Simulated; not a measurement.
# N₂H+ (singlet): trial inputs and their diagnosis

1 input is run for N₂H+ (singlet) as typed; the log has to tell whether the result can be used and what must change.

Method: the settings change from run to run; program: unnamed code, Gaussian basis.

**1. What is computed**

The geometry is a PBE0/def2-TZVP stationary point (not a proven minimum) of the parent state, kept for this charge and spin.

3 atoms, charge 1, spin multiplicity 1.

Atoms are counted from 1 here; the program's logs count them from 0.

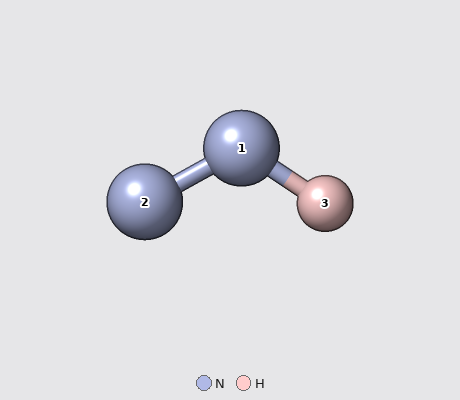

The structure; nitrogen light blue, hydrogen pink; atoms are numbered from 1 in the order of the file.

**2. Input 1**

Contents of in.yaml:

```yaml
crystal:
  periodic: [false, false, false]
  atoms:
    - {symbol: N, position_ang: [0.000000, -0.129220, 0.530635]}
    - {symbol: N, position_ang: [0.000000, 0.078417, -0.615382]}
    - {symbol: H, position_ang: [0.000000, 0.705987, 1.177680]}
basis:
  gaussian: {orbitals: STO-3G}
total_charge: 1
correlation: {active_space: {window: {electrons: 2, orbitals: 2}, states: [{multiplicity: 1, irrep: 12, weights: [1]}]}}
scf: {lower_state_search: full}
```

Command:

```bash
$ dft run in.yaml --threads 1 --pin off --events-out ev --progress --plain --max-ram 2393MiB
```

Output:

```text
Functional definition: HF
  name "HF"
  cite "Fock, Z. Phys. 61, 126 (1930) doi:10.1007/BF01340294"
  parent pbe
  exchange = exact_x
  correlation = 0
the irreps are read with x along [0.000, 1.000, 0.000], y along [0.000, 0.000, 1.000] and z along [1.000, 0.000, 0.000] of the geometry given
168 factors; integrals over basis functions are off by at most 2.4e-8 eV
mean field evaluation 1: about -2930.0874 eV, gradient 4.4e0 eV
mean field evaluation 2: about -2930.0945 eV, gradient 4.3e0 eV
mean field evaluation 4: about -2930.1876 eV, gradient 1.1e0 eV
mean field evaluation 8: about -2930.1950 eV, gradient 5.0e-3 eV
mean field -2930.19497336 eV, -107.6826791134 hartree, gradient 1.3e-6 eV, S^2 0.000000; 0 other end points of the search recorded, 0 dependent functions left out
reference -2930.19497336 eV, -107.6826791134 hartree; 7, 7 occupied and 4, 4 virtual orbitals, 168 factors
Error: the irrep 12 is not accepted for these orbitals, which take A', A'', or 1 to 2
```

Run time: 0.06 s. Hardware: 1 thread of Arm Neoverse V1, shared host.

What is wrong: The run stopped with an error. The symmetry label isn't in the molecule's group. To mend it, name an irrep that the log lists.

**3. How the runs ended**

| input | level | ended | cause | time |
| --- | --- | --- | --- | --- |
| 1 | CASSCF(2,2)/STO-3G | stopped by an error | the symmetry label isn't in the molecule's group | 0.06 s |

1 stopped by an error.
